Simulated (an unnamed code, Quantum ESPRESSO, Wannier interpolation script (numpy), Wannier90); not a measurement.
# AgPt: spin Hall conductivity from Wannier functions, part 2 of 3

Wanted: a Wannier model of AgPt with spin–orbit coupling and its spin Hall conductivity.

Quantum ESPRESSO and Wannier90; PBE, plane waves, spinors with spin–orbit coupling; Wannier interpolation.

So far. Step 2 (SCF on spinors): The run, held to time reversal, converged; its Fermi energy lies at 20.01 eV on this program's zero.

## Step 7: Check of the interpolation

Level of this step: PBE plane-wave DFT on spinors with spin-orbit coupling, PseudoDojo norm-conserving fully relativistic potentials; Wannier interpolation (Wannier90).

Before any sum the model is held against the path.

w.win reads:

```
(the same file with)
geninterp = true
```

Run with:

```bash
OMP_NUM_THREADS=1 postw90.x w > geninterp.out
```

Output:

```text
[excerpt: banners, tables of k-points and intermediate centres left out]
                                    SYSTEM
                                    ------
                              Lattice Vectors (Ang)
                    a_1     2.783047   0.000000   0.000000
                    a_2    -1.391523   2.410189   0.000000
                    a_3     0.000000   0.000000   4.795107
                   Unit Cell Volume:      32.16399  (Ang^3)
                        Reciprocal-Space Vectors (Ang^-1)
                    b_1     2.257664   1.303463  -0.000000
                    b_2     0.000000   2.606926   0.000000
                    b_3     0.000000  -0.000000   1.310333
 *----------------------------------------------------------------------------*
 |   Site       Fractional Coordinate          Cartesian Coordinate (Ang)     |
 +----------------------------------------------------------------------------+
 | ag   1   0.00000   0.00000   0.50000   |    0.00000   0.00000   2.39755    |
 | pt   1   0.66667   0.33333   0.00000   |    1.39152   0.80340   0.00000    |
 *----------------------------------------------------------------------------*
 *-------------------------------- POSTW90 -----------------------------------*
 |  Number of Wannier Functions               :                36             |
 |  Number of electrons per state             :                 1             |
 |  Scissor shift applied to conduction bands :             0.000             |
 |  Number of valence bands                   :       not defined             |
 |  Fermi energy (eV)                         :             0.000             |
 |  Output verbosity (1=low, 5=high)          :                 1             |
 |  Timing Level (1=low, 5=high)              :                 1             |
[... cut ...]
 *----------------------------------------------------------------------------*
 *----------------------------------------------------------------------------*
 *------------------------Generic Band Interpolation--------------------------*
 |  Compute Properties at given k-points      :                 T             |
 |  Calculate band gradients                  :                 F             |
 |  Write data into a single file             :                 T             |
 *----------------------------------------------------------------------------*
 *---------------------------------- K-MESH ----------------------------------*
 +----------------------------------------------------------------------------+
 |                    Distance to Nearest-Neighbour Shells                    |
 |                    ------------------------------------                    |
 |          Shell             Distance (Ang^-1)          Multiplicity         |
 |          -----             -----------------          ------------         |
 +----------------------------------------------------------------------------+
 | The b-vectors are chosen automatically                                     |
 | The following shells are used:                       1,  2                 |
 +----------------------------------------------------------------------------+
 |                        Shell   # Nearest-Neighbours                        |
 |                        -----   --------------------                        |
 |                          1               6                                 |
 |                          2               2                                 |
 +----------------------------------------------------------------------------+
 | Completeness relation is fully satisfied [Eq. (B1), PRB 56, 12847 (1997)]  |
 +----------------------------------------------------------------------------+
 |                  b_k Vectors (Ang^-1) and Weights (Ang^2)                  |
 |                  ----------------------------------------                  |
 |            No.         b_k(x)      b_k(y)      b_k(z)        w_b           |
 |            ---        --------------------------------     --------        |
 +----------------------------------------------------------------------------+
 |                           b_k Directions (Ang^-1)                          |
 |                           -----------------------                          |
 |            No.           x           y           z                         |
 |            ---        --------------------------------                     |
 +----------------------------------------------------------------------------+
 Reading restart information from file w.chk :
 written on   at 02:03:57 ... done
 *---------------------------------------------------------------------------*
 |                      Generic Band Interpolation routines                  |
 *---------------------------------------------------------------------------*
 |                                All done.                                  |
 *---------------------------------------------------------------------------*
 *===========================================================================*
 *===========================================================================*
 All done: postw90 exiting
```

Hardware: 1 MPI rank of Arm Neoverse V1, shared host.

Wannier model against the run's bands. The electronic bands at the labelled points (eV, zero at the Fermi level; # counts the bands kept):

```
point    #19    #20    #21    #22    #23    #24    #25    #26
    Γ  -0.95  -0.95  -0.61  -0.61  -0.26  -0.26   4.38   4.38
    M   0.55   0.55   1.09   1.09   3.52   3.52   7.30   7.30
    K  -1.23  -1.20   4.02   4.06   5.17   5.20   5.72   5.82
    Γ  -0.95  -0.95  -0.61  -0.61  -0.26  -0.26   4.38   4.38
    A  -2.17  -2.17  -0.91  -0.91  -0.32  -0.32  12.87  12.87
    L   0.54   0.54   1.02   1.02   1.49   1.49   6.10   6.10
```

The same for DFT:

```
point    #19    #20    #21    #22    #23    #24    #25    #26
    Γ  -0.95  -0.95  -0.61  -0.61  -0.26  -0.26   4.30   4.30
    M   0.55   0.55   1.09   1.09   3.42   3.42   7.01   7.01
    K  -1.23  -1.20   3.91   3.95   4.76   4.83   4.96   5.01
    Γ  -0.95  -0.95  -0.61  -0.61  -0.26  -0.26   4.30   4.30
    A  -2.17  -2.17  -0.91  -0.91  -0.32  -0.32  10.69  10.69
    L   0.54   0.54   1.07   1.07   1.52   1.52   5.84   5.84
```

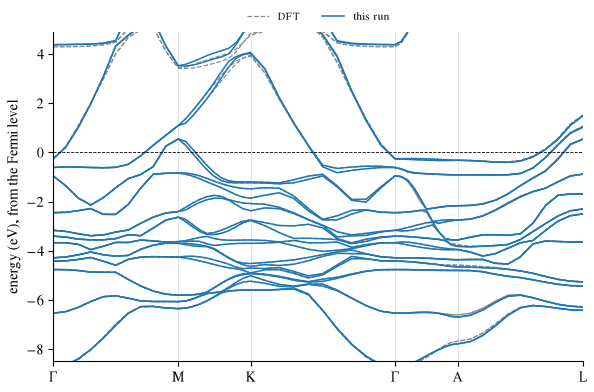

Electronic bands along the path; dashed: DFT.

Read from the output:

```
miss along the path near the Fermi energy, r.m.s.  : 0.0164 eV
miss along the path near the Fermi energy, largest : 0.1076 eV
```

## Step 8: Interpolation on dense meshes

Now the model is summed over the zone. Several meshes show the convergence; the finer ones use the symmetry of the state to skip equivalent points.

A script takes Wannier90's subspace and gauge as they are, with no iterations of its own, and reads the exact spin matrices. Pairs of states closer than 0.02 eV are damped in the spin and orbital sums (the key broadening serves the optics alone). Meshes are rounded to multiples of the Wannier mesh, and the results are averaged over the point group, which imposes its zeros and equalities. The key l_leaves_out drops the listed p shells from the orbital operator. 

berry.in reads:

```
seed = w
model = wannier90
reduce_mesh = true
fermi_energy = 20.01281
temperature = 300
threads = 4
electrons = 21
meshes = 30 30 15  72 72 36  102 102 51
outer_window = 11.05 60.57
frozen_window = 11.05 23.01
l_leaves_out = 2 5  # p shells of the metals
broadening = 0.05
plane = -0.0 -0.5 -0.5  0 1 0  0 0 1
plane_points = 61
node_window = 0.2
node_mesh = 14
```

Run with:

```bash
python berry.py berry.in
```

Output:

```text
Wannier interpolation of Berry-phase quantities

 bands 74, functions 36, k-points 108 (6 6 3), neighbours 8
 states in the outer window: 66 to 72; frozen: 20 to 24
 subspace: Omega_I = 26.8928 A^2 [...]; least singular value of the projections 1.36e-01; [...]; share on the trial orbitals 0.9931
 total spread 46.7729 A^2
   n      centre (A)                     spread (A^2)
   1    0.0000    0.0000    2.3976     1.8377
   2    0.0000    0.0000    2.3976     1.8377
   3    0.0000    0.0000    2.3976     1.8778
   4    0.0000    0.0000    2.3976     1.8778
   5    0.0000   -0.0723    2.3976     1.9656
   6    0.0000   -0.0723    2.3976     1.9656
[...]
sums are averaged over 24 operations of the point group (12 with time reversal)
 Fermi level of the model for 21 electrons at 300 K: 20.0323 eV (+19 meV from the typed one)
 model ready after 10 s

 anomalous Hall conductivity at the Fermi level (S/cm)
   mesh            T = 0: yz          zx          xy    |  T: yz          zx          xy       seconds   points summed
   30   30   15          0.0         0.0         0.0  |         0.0         0.0         0.0      10.6     13500
   72   72   36          0.0         0.0         0.0  |         0.0         0.0         0.0      11.2     14364
  102  102   51          0.0         0.0         0.0  |         0.0         0.0         0.0      24.8     32076
 mesh 30 30 15: spin Hall z:xy x:yz y:zx     944.3    1048.6    1111.6; orbital    1676.9     134.5     848.4; Nernst   0.000   0.000   0.000
 mesh 72 72 36: spin Hall z:xy x:yz y:zx    1112.0     894.1    1096.7; orbital    1720.7     107.0     844.1; Nernst   0.000   0.000   0.000
 mesh 102 102 51: spin Hall z:xy x:yz y:zx    1023.0     931.4    1113.2; orbital    1700.4     109.4     846.6; Nernst   0.000   0.000   0.000
 largest part removed by the averaging on the shifted mesh 30 30 15 (noise of model and mesh): ahc 22, shc 42, ohc 77

 at the Fermi level, T = 300 K: states below 20.999, density of states 0.897 /eV a cell
[...]
plasma energies xx yy zz (eV):    6.938    6.938    4.762
[...]
spin Hall conductivity ((hbar/e) S/cm); rows current, columns field
   x         0.0        0.0        0.0
             0.0        0.0      931.4
             0.0    -1113.2        0.0
   y         0.0        0.0     -931.4
             0.0        0.0        0.0
          1113.2        0.0        0.0
   z         0.0     1023.0        0.0
         -1023.0        0.0        0.0
             0.0        0.0        0.0
 orbital (atom-centred) Hall conductivity ((hbar/e) S/cm); rows current, columns field
   x         0.0        0.0        0.0
             0.0        0.0      109.4
             0.0     -846.6        0.0
   y         0.0        0.0     -109.4
             0.0        0.0        0.0
           846.6        0.0        0.0
   z         0.0     1700.4        0.0
         -1700.4        0.0        0.0
             0.0        0.0        0.0
[...]
curvature map on 61 x 61 points: largest |Omega| x y z (A^2)       39.0        0.0        0.0

 touching points of neighbouring bands within 0.2 eV: 12 found (3 s; the search isn't exhaustive)
    k (fractional)              lower band  E-EF (eV)  Chern number
   0.2321   0.1477   0.0000       21      -0.011 line or unresolved
   0.1477   0.2321   0.0000       21      -0.011 line or unresolved
  -0.1962   0.3733   0.0000       21      -0.090 line or unresolved
   0.3733  -0.1962   0.0000       21      -0.090 line or unresolved
   0.0000   0.3218   0.5000       23      -0.090 line or unresolved
   0.3218   0.0000   0.5000       23      -0.090 line or unresolved
   0.0000   0.3903   0.0000       21       0.188 line or unresolved
   0.3903   0.0000   0.0000       21       0.188 line or unresolved
   0.3461  -0.3461   0.0000       21      -0.189 line or unresolved
  -0.3461   0.3461   0.0000       21      -0.189 line or unresolved
   0.3259  -0.3259  -0.5000       23      -0.065 line or unresolved
  -0.3259   0.3259   0.5000       23      -0.065 line or unresolved

 done after 66 s
```

It took 67 s on 4 threads; peak memory 0.49 GiB.

The model follows the run's bands within 1.5 eV of the Fermi energy to 16 meV r.m.s. and 108 meV at worst, inside the 50 and 400 meV that were set as limits.

On the meshes from coarse to fine the spin Hall component z:xy at 300 K reads 944, 1112 and 1023 (hbar/e) S/cm. The last step changes it by about 9 %.

T = 300 K, mesh [102, 102, 51]. Spin Hall conductivity against shift of the Fermi energy, zero at the neutral filling; values in (hbar/e) S/cm:

```
shift of the Fermi energy (eV)  z:xy  x:yz  y:zx
                         -1.50  -231  -366   280
                         -1.25   637   519   406
                         -1.00   156   680  11.3
                         -0.75   215   650   675
                         -0.50  1089   928   582
                         -0.25  1222  1064   910
                          0.00  1023   931  1113
                          0.25   928   838  1085
                          0.50  1068   720   892
                          0.75   469   535   605
                          1.00  25.5   398   518
                          1.25  -126   267   457
                          1.50  -151   163   333
```

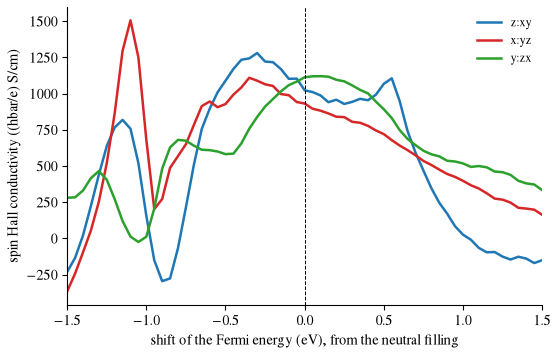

Spin Hall conductivity against shift of the Fermi energy.

The orbital current is built from atom-centred L of d and f shells and p of p-block atoms; its size, and at times its sign, hang on that choice and on the model.

T = 300 K, mesh [102, 102, 51]. Table of orbital Hall conductivity by shift of the Fermi energy, zero at the neutral filling; values in (hbar/e) S/cm:

```
shift of the Fermi energy (eV)  z:xy  x:yz   y:zx
                          -1.4  2877  1505   2185
                          -1.2  2617  1145   1968
                          -1.0  2652   287   1460
                          -0.8  2468   283   1003
                          -0.6  2159   291    742
                          -0.4  2028    28    763
                          -0.2  1842  90.6    815
                           0.0  1700   109    847
                           0.2  1616   108    889
                           0.4  1549  88.6    960
                           0.6   203  58.2  -2.50
                           0.8   238    40    124
                           1.0   398  41.9    374
                           1.2   441  55.4    466
                           1.4   447  98.4    488
```

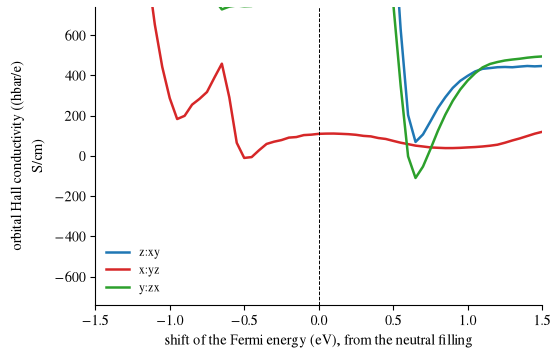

Orbital Hall conductivity, plotted against shift of the Fermi energy.

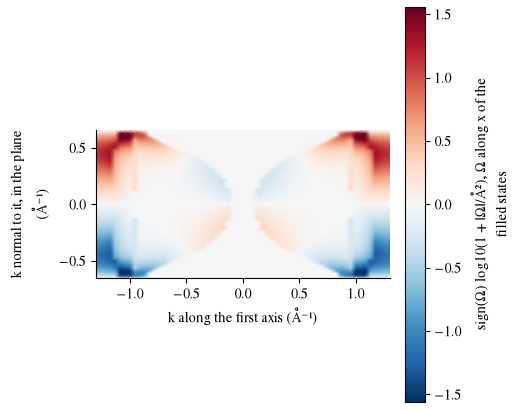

Sign(Ω) log10(1 + |Ω|/Å²), Ω along x of the filled states over k along [0.0, 1.0, 0.0] and k along [0.0, 0.0, 1.0].

Touching points found near the Fermi energy:

```
     k1       k2    k3  lower band of the model  E - EF (eV)  Chern number (0: line or unresolved)
 0.2321   0.1477     0                       21       -0.011                                     0
 0.1477   0.2321     0                       21       -0.011                                     0
-0.1962   0.3733     0                       21        -0.09                                     0
 0.3733  -0.1962     0                       21        -0.09                                     0
      0   0.3218   0.5                       23        -0.09                                     0
 0.3218        0   0.5                       23        -0.09                                     0
      0   0.3903     0                       21        0.188                                     0
 0.3903        0     0                       21        0.188                                     0
 0.3461  -0.3461     0                       21       -0.189                                     0
-0.3461   0.3461     0                       21       -0.189                                     0
 0.3259  -0.3259  -0.5                       23       -0.065                                     0
-0.3259   0.3259   0.5                       23       -0.065                                     0
```

Lorentzian half width 0.05 eV; sound only where both levels lie in the frozen window. Table of interband conductivity by photon energy:

```
photon energy (eV)  Re xx = Re yy (S/cm)  Re zz (S/cm)
             0.000                   372           494
             0.500                  1547          2317
             1.000                  4974          5366
             1.500                  3787          4754
             2.000                  3594          5950
             2.500                  4023          6007
             3.000                  4519          4687
             3.500                  4636          4071
             4.000                  4269          3607
             4.500                  3893          3386
             5.000                  3593          3687
             5.500                  3361          2896
             6.000                  3403          2821
```

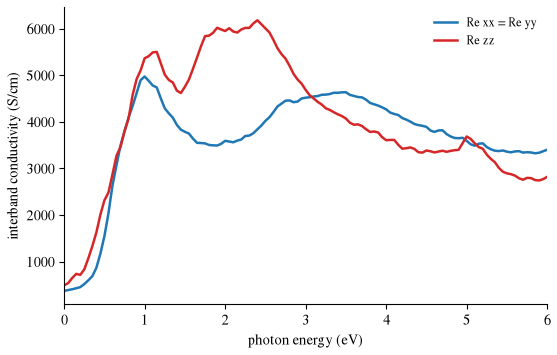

Interband conductivity against photon energy.

[end of part 2 of 3]

[Logs and program files are shortened in this print: banners, set-up blocks, solver, clock and traceback lines can be left out without a mark of their own.]

[Logs are printed without paths, hosts, clocks, repeated set-up lines and the standing remarks that a program may print on its own settings, such as how far it seeks lower states.]

[Hosts, paths, dates, database ids (printed as entryN), source tags and the programs' standing remarks are cut or masked in the printed files.]

[Where a cell is said to come from a database of computed structures, the database is the Materials Project.]

[Lattice constants of own cells that a recipe calls measured were typed without a cited source.]

[This study's Quantum ESPRESSO runs used version 7.5.]
